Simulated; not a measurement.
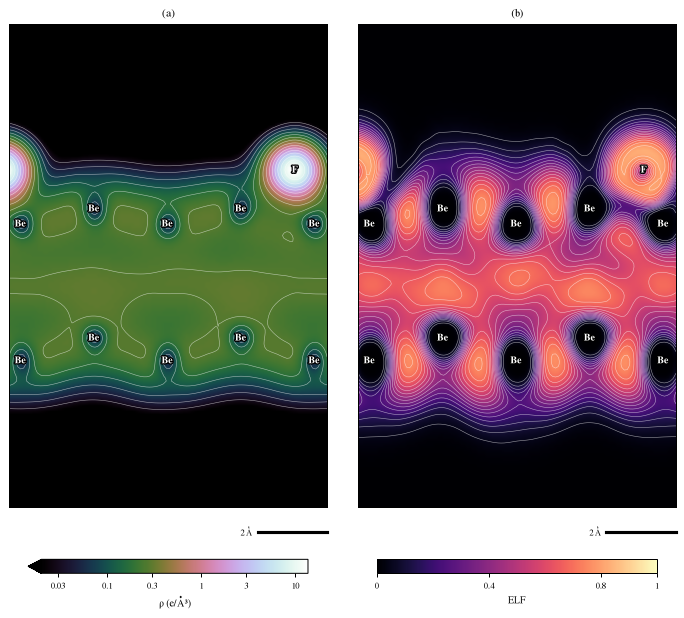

Be$_{24}$F (slab). (a) valence electron density; (b) electron localisation function on the (11̄0) plane of the calculation cell, a cut from vacuum to vacuum.

A point of a scan over the structure, not its minimum; not relaxed (largest force 1.2 eV/Å); computed without spin polarisation.

Theory: DFT PBE, scalar-relativistic, plane waves, PAW.

In a PAW calculation such maps are meaningful between the atoms, not at the nuclei.

Question: Describe what can be read from this map.

Answer:
- The plane passes through Be and F nuclei.
- Be–F (1.66 Å): the density is about 0.81 e/Å³ at the midpoint; the ELF peaks at about 0.80 in the valence shell of F, 0.6 Å from its nucleus, and is about 0.70 at the midpoint.
- Be–F (1.90 Å): ρ is about 0.45 e/Å³ halfway; the ELF peaks at about 0.80 in the valence shell of F, 0.6 Å from its nucleus, and is about 0.55 at the midpoint.
- The density dies away to nearly zero in the vacuum.
- The ELF also peaks beside F, away from the bonds: lone-pair regions.

Question: Does the calculation give a band gap?

Answer: It is metallic or semimetallic at this level of theory: no gap opens.

Timing: the PBE relaxation behind this (25 atoms in its input) took 48 s of wall time on 4 threads of Arm Neoverse V1, with a peak memory of 1.2 GiB. The command was `dft run input.yaml --threads 4 --pin off --max-ram 12288MiB --backend cpu --events-out ev --progress --plain --runs-dir out`. The host was shared with other jobs. The program was a development build.
